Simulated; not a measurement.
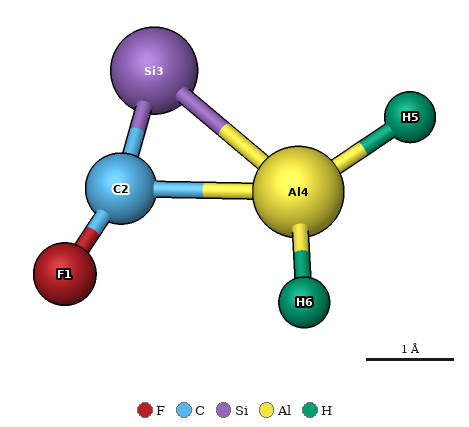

The input geometry (ball-and-stick view, seen at an oblique angle; atoms are numbered from 1 in the order of the input). Sticks mark near contacts. Bond lengths as drawn: Al–C 2.10 Å, Al–H 1.58 to 1.59 Å, Al–Si 2.57 Å, C–F 1.31 Å and C–Si 1.67 Å.

**Single-point calculation of CH2AlFSi**

- system: CH2AlFSi
- method: RKS PBE-D4/def2-TZVPP

The geometry comes from this level: PBE0-D4/def2-TZVP.

### Input
```yaml
crystal:
  periodic: [false, false, false]
  atoms:
    - {symbol: F, position_ang: [0.127781, -1.836722, 1.010878]}
    - {symbol: C, position_ang: [0.744328, -0.739478, 0.650768]}
    - {symbol: Si, position_ang: [1.900113, 0.450983, 0.431469]}
    - {symbol: Al, position_ang: [-0.515349, 0.518543, -0.453920]}
    - {symbol: H, position_ang: [-0.405384, 1.933547, -1.159563]}
    - {symbol: H, position_ang: [-1.851489, -0.326874, -0.479632]}
basis:
  gaussian: {orbitals: def2-TZVPP}
hamiltonian: {xc: pbe, dispersion: d4}
```

Machine: 2 threads of Arm Neoverse V1, 23 GiB of memory available, shared host.

Launch command:
```bash
dft run in.yaml --threads 2 --pin off --events-out ev --progress --plain --max-ram 4352MiB
```

### Output
```
Functional definition: PBE
  name "PBE"
  cite "Perdew, Burke & Ernzerhof, Phys. Rev. Lett. 77, 3865 (1996) doi:10.1103/PhysRevLett.77.3865"
  parent pbe
  parameter kappa = 0.804
  parameter beta = 0.06672455060314922
  exchange = pbe_x(kappa = kappa, mu = beta*pi^2/3)
  correlation = pbe_c(beta = beta)
1011 factors; their error is unknown
mean field evaluation 1: about -18238.9219 eV, gradient 6.1e1 eV
mean field evaluation 2: about -18187.9511 eV, gradient 1.2e2 eV
mean field evaluation 4: about -18247.4064 eV, gradient 2.3e1 eV
mean field evaluation 8: about -18248.5678 eV, gradient 3.0e-1 eV
mean field evaluation 16: about -18248.5441 eV, gradient 8.9e-5 eV
mean field -18248.54411927 eV, -670.6216270757 hartree, gradient 2.0e-5 eV, S^2 0.000000; 0 other end points of the search recorded, 0 dependent functions left out
reference -18248.54415856 eV, -670.6216285197 hartree; 22, 22 occupied and 152, 152 virtual orbitals, 1011 factors
Total energy: -18248.68408198 eV, -670.6267706106 hartree
```

### Summary

- outcome: converged
- total energy: −18248.6841 eV
- mean-field energy: −18248.5442 eV
- dispersion energy: −0.1399 eV
- SCF solution under orbital rotations: stable
- wall time: 1.8 s (CPU time 3.5 s)
- peak memory: 0.19 GiB
